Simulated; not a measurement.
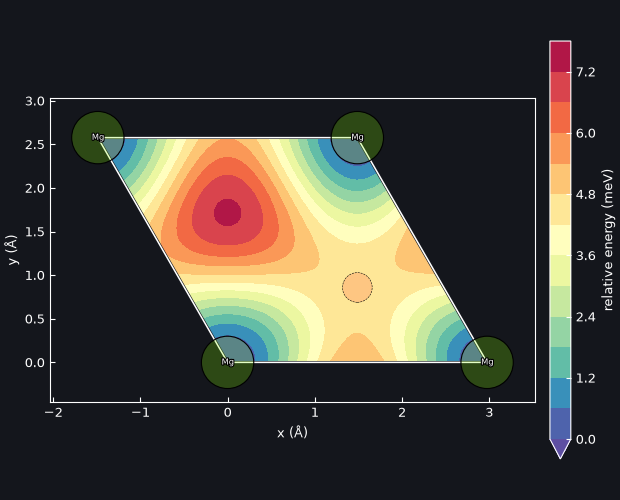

CO on a MgO(111) slab cut from the Fm-3m phase, its upper half relaxed before the scan (24 atoms of substrate and one adsorbate in a 2 × 2 cell). CO (O end down) is moved over the surface cell at a fixed height above a rigid substrate; the origin of the map has the adsorbate above Mg21; the height is held at 3.20 Å. Places are given modulo a cell vector. The map is drawn in real space over the plane of the surface. The grid has 6 × 6 points; 10 points were computed and 26 follow by symmetry. Places are given in fractions of the 1 × 1 surface cell. Energies are in meV, from the lowest grid point. At a fixed height the lowest place need not be the adsorption site. The calculation used an electronic-structure code, DFT PBE+D3(BJ), scalar-relativistic, plane waves, PAW. Settings: cutoff 420 eV, k-mesh 6×6×1, gaussian smearing 0.05 eV, no spin polarisation.

Drawn: filled contours, labelled circles for the atoms of the top layer and small ones for the second layer, the outline of one cell of the plane. Between grid points the surface is interpolated.

The lowest grid point is at the top site over a surface Mg atom, (0/6, 0/6) of the cell vectors. The highest grid point, a threefold hollow over a third-layer Mg atom, (2/6, 4/6) of the cell vectors, lies 7.3 meV above the lowest. On the interpolated surface the easiest way out of the lowest well to its copy in the next cell or period passes a barrier of about 4.7 meV.

The scan is repeated with another setting: the height is held at 2.90 Å; all else is set up alike.

### What does this change do to the map?

The lowest place stays at the top site over a surface Mg atom, (0/6, 0/6) of the cell vectors. The span from the lowest to the highest grid point grows from 7.3 to 18.1 meV. The easiest pass out of the lowest well goes from about 4.7 to about 13 meV on the interpolated surfaces.

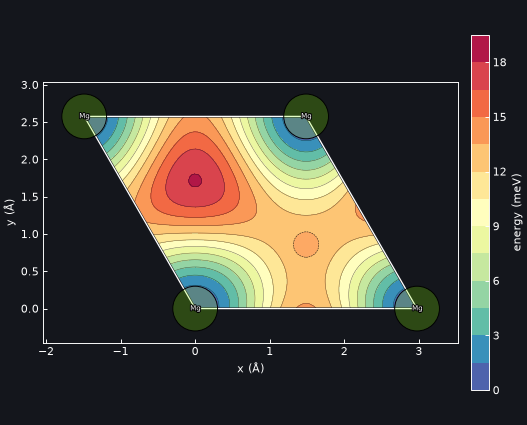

The map after the change, on a colour scale of its own. The picture shows filled contours, labelled circles for the atoms of the top layer and small ones for the second layer, the outline of one cell of the plane. Between grid points the surface is interpolated.

PAW datasets: the set soft_1.

Of two timed runs behind this (inputs of 26 atoms), the shorter took 29 min of wall time and the longer 32 min, on 2 threads of Intel Xeon Platinum 8259CL (Skylake/Cascade Lake). Launch command: `dft run input.yaml --threads 2 --pin off --max-ram 6144MiB --backend cpu --events-out ev --progress --plain --runs-dir out`. The hosts were shared with other jobs. The program was a development build.
